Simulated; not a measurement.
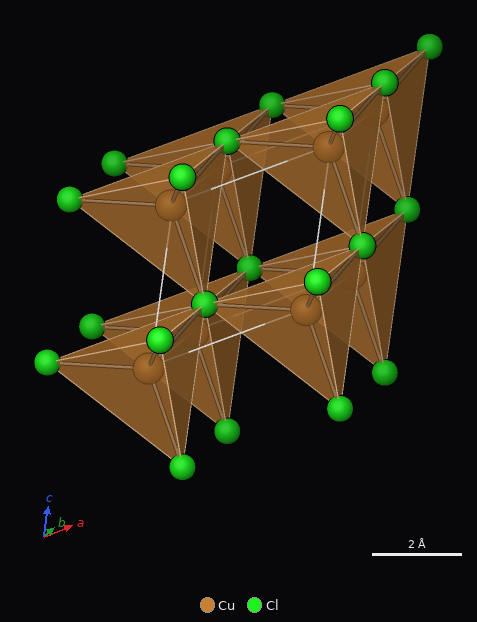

Fig. 1: The structure (polyhedral view of the cell of the calculation, seen slightly off an axis; polyhedra are completed across the faces of the cell).

**CuCl: single-point calculation**

- system: CuCl (2 atoms in the cell)
- method: DFT, PBE, plane waves, PAW, no spin polarisation

The structure derives from a Materials Project entry. The geometry comes from this level: PBE. It belongs to a series of runs on one base structure; here: volume +3%.

Input:
```yaml
crystal:
  lattice:
    - [1.936850849, 1.1182413591, 3.1623935804]
    - [-1.936850849, 1.1182413591, 3.1623935804]
    - [0.0, -2.2364827181, 3.1623935804]
  atoms:
    - { symbol: Cu, position: [0.9914598112, 0.9914598112, 0.9914598112] }
    - { symbol: Cl, position: [0.2415401888, 0.2415401888, 0.2415401888] }
kpoints:
  mp_grid: { grid: [6, 6, 6] }
hamiltonian:
  xc: pbe
scf:
  occupations: { method: fixed }
  n_extra_bands: 4
output:
  forces: true
  stress: true
  eigenvalues: true
```

Launched with:
```bash
dft run input.yaml --threads 2 --pin off --max-ram 2764MiB --backend cpu --events-out ev --progress --plain --runs-dir out
```

The program's output:
```
scf.n_extra_bands = 4 over 13 filled bands (N_el = 26.0): the run solves 17 bands
Engine: dft, aarch64-unknown-linux-gnu
Pseudopotentials: kind: paw
Pseudopotential: Cu, paw, valence charge 19, recommended cutoff 420 eV (normal), Cu.paw
Pseudopotential: Cl, paw, valence charge 7, recommended cutoff 420 eV (normal), Cl.paw
Functional definition: PBE
  parameter kappa = 0.804
  parameter beta = 0.06672455060314922
  exchange = pbe_x(kappa = kappa, mu = beta*pi^2/3)
  correlation = pbe_c(beta = beta)
Crystal: 2 atoms, lattice volume = 41.096 Å³
Basis set: ecut = 420 eV, 821 PW (Γ), exchange–correlation on 54×54×54 points (8 copies of the dense FFT grid, shifted against one another)
Bands: 17, of which v1, the nominal top of the filled ones, is band 13 counted from 1 (12 counted from 0)
Symmetry: 6 space group operations
Space group: R3m (ITA 160), of the structure as read, at distance tolerance 3.5e-5 Å
k-points: 32 of 216 (time reversal used)
Non-local potential: Cu, projectors of the file, l = 0: 3, l = 1: 2, l = 2: 3, l = 3: 1
Non-local potential: Cl, projectors of the file, l = 0: 2, l = 1: 2, l = 2: 2
PAW form: soft (Blöchl's): semilocal exchange-correlation on the pseudo side does not see the compensation charge
PAW one-centre angular grid: Cu, 590 points (default); XC on 64 Gauss nodes
PAW one-centre angular grid: Cl, 110 points (default); XC on 64 Gauss nodes
Initial density: superposition of atomic densities (neutral atoms: chi_scale 0, normalization atom), corrected by the library's trained network
Initial wavefunctions: pseudopotential atomic-orbital guess
Functional: x = pbe(κ = 0.804, μ = 0.2195149727645171), c = pbe(β = 0.06672455060314922)
SCF iter   1: F=—  HF=-7705.424506 eV  |F-HF|=—  |Δ(HF+E_count)|=         —  Δρ=9.96e-4  dr2=2.01e-4  ethr=1.77e-3  ⟨swp⟩=5.1  Hψ=2416  notcnv=0  defer=58
preconditioner: auto → none  [insulator: Δε(μ)=0.480 eV  Ē_g=10.227 eV  n_scr=14 (ndim 8)  ℏωp=24.6 eV  f_vac=0.157  ε∞_Penn≈6.8]
SCF iter   2: F=—  HF=-7705.424776 eV  |F-HF|=—  |Δ(HF+E_count)|=   2.70e-4  Δρ=1.09e-3  dr2=2.98e-4  ethr=7.71e-7  ⟨swp⟩=2.9  Hψ=1367  notcnv=0  defer=62
SCF iter   3: F=—  HF=-7705.424711 eV  |F-HF|=—  |Δ(HF+E_count)|=   6.53e-5  Δρ=3.43e-4  dr2=2.63e-5  ethr=7.71e-7  ⟨swp⟩=3.0  Hψ=1024  notcnv=0  defer=63
SCF iter   4: F=—  HF=-7705.424745 eV  |F-HF|=—  |Δ(HF+E_count)|=   3.41e-5  Δρ=1.31e-4  dr2=5.48e-6  ethr=1.01e-7  ⟨swp⟩=2.0  Hψ=882  notcnv=0  defer=35
SCF iter   5: F=—  HF=-7705.424745 eV  |F-HF|=—  |Δ(HF+E_count)|=   2.78e-7  Δρ=7.19e-5  dr2=1.18e-6  ethr=2.11e-8  ⟨swp⟩=2.0  Hψ=649  notcnv=0  defer=42
SCF iter   6: F=—  HF=-7705.424745 eV  |F-HF|=—  |Δ(HF+E_count)|=   1.36e-7  Δρ=2.81e-5  dr2=1.70e-7  ethr=4.54e-9  ⟨swp⟩=2.6  Hψ=836  notcnv=0  defer=51
SCF iter   7: F=-7705.424745 eV  HF=-7705.424745 eV  |F-HF|=2.30e-10  |Δ(HF+E_count)|=   1.92e-8  Δρ=1.28e-6  dr2=6.19e-10  ethr=3.85e-10  ⟨swp⟩=6.8  Hψ=2479  notcnv=0
SCF 1 converged in 7 iterations: F = -7705.424745 eV  dr2 = 6.19e-10
  greatest PAW one-centre occupation: 1.000 electrons in one spin orbital (limit 2), on the Cu atom at site 0 (counted from 0), in its partial waves of l = 0
SCF converged after 7 iterations
Free energy (F): -7705.424745 eV
Harris-Foulkes:  -7705.424745 eV  (|F-HF|=2.30e-10)
Internal energy: -7705.424745 eV  (E = F + TS)
E sigma→0 (E₀):  -7705.424745 eV
Fermi energy:    6.896092 eV
--- Per-component energies (eV) ---
  E_band       = -527.983996
  E_kinetic    = 461.422085
  E_local      = -5927.827866  (includes V_loc(G=0)·N_el)
  E_nonlocal   = 437.422751
  E_hartree    = 2606.889470
  E_xc         = -193.536623
  E_vxc        = -233.421235  (∫ρ·V_xc dr)
  E_paw        = -2338.773998  (= ΣΔE_a)
  E_vpaw       = -479.360631  (= ΣTr[D̂ρ^β])
  E_aug_tail   = 0.000405  (compensation charges beyond the density's cutoff)
  E_ewald      = -2751.020968
  E_smearing   = -0.000000  (= −TS)
  E_closure    = -0.000000  (closes the sum)
  Σ components = -7705.424745   (vs F -7705.424745, Δ=0.00e0)
--- Forces (eV/Å), atoms counted from 1 ---
  atom   1  Cu     0.00000000     0.00000000     0.00045754
  atom   2  Cl     0.00000000    -0.00000000    -0.00045611
  max |Σ_I F_I| component: 1.44e-6 eV/Å
--- Stress (GPa, compression-positive) ---
       -1.334993      -0.000000       0.000000
       -0.000000      -1.334993      -0.000000
        0.000000      -0.000000      -1.335494
  P = ⅓ Tr σ = -1.3352 GPa (-13.352 kbar)
--- Band table (eV; the first three rows and the last of 32) ---
  k-point 0: bands = ["-104.0559", "-61.4858", "-61.4858", "-61.4858", "-9.9547", "2.1163", "2.1163", "2.1185", "5.5250", "5.5250", "6.8951", "6.8961", "6.8961", "7.3699", "13.5516", "13.5516", "13.5537"]
  k-point 1: bands = ["-104.0559", "-61.4859", "-61.4859", "-61.4858", "-9.8582", "1.6317", "2.1208", "2.1225", "5.5140", "5.5141", "6.4051", "6.7812", "6.7816", "8.3479", "13.0409", "13.8544", "13.8551"]
  k-point 2: bands = ["-104.0558", "-61.4861", "-61.4859", "-61.4858", "-9.6549", "0.8319", "2.1249", "2.1263", "5.5404", "5.5407", "5.8740", "6.5308", "6.5312", "9.4566", "13.0070", "14.0604", "14.0620"]
  k-point 31: bands = ["-104.0558", "-61.4861", "-61.4859", "-61.4859", "-9.5471", "0.4812", "2.1235", "2.1235", "5.5918", "5.5918", "5.6415", "6.3801", "6.3801", "9.7136", "13.5422", "13.9708", "13.9708"]
```

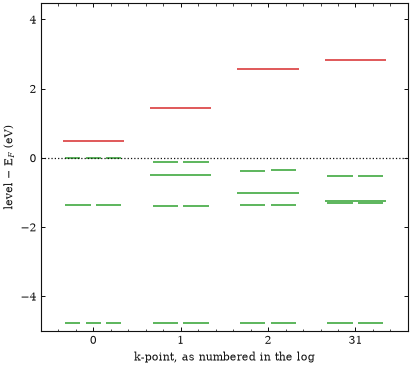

Fig. 2: Kohn–Sham levels near the Fermi level (dotted) at the few k-points that the log prints; levels within 0.02 eV of each other stand side by side. Among these points the highest filled and lowest empty levels are 0.47 eV apart, which is the gap on the mesh.

Results in brief:

| quantity | value |
| --- | --- |
| outcome | converged |
| space group (tolerance 0.01 Å) | F-43m (216) |
| electrons treated | 26 |
| free energy | −7705.4247 eV |
| Fermi energy | 6.896 eV |
| gap on the k-point mesh | 0.47 eV |
| pressure | −1.34 GPa |
| largest force (length of the vector) | under 0.001 eV/Å |
| hardware | 2 threads of Arm Neoverse V2, 24 GiB of memory available, shared host |
| wall time | 1.1 s (CPU time 2.1 s) |
| peak memory | 0.3 GiB |
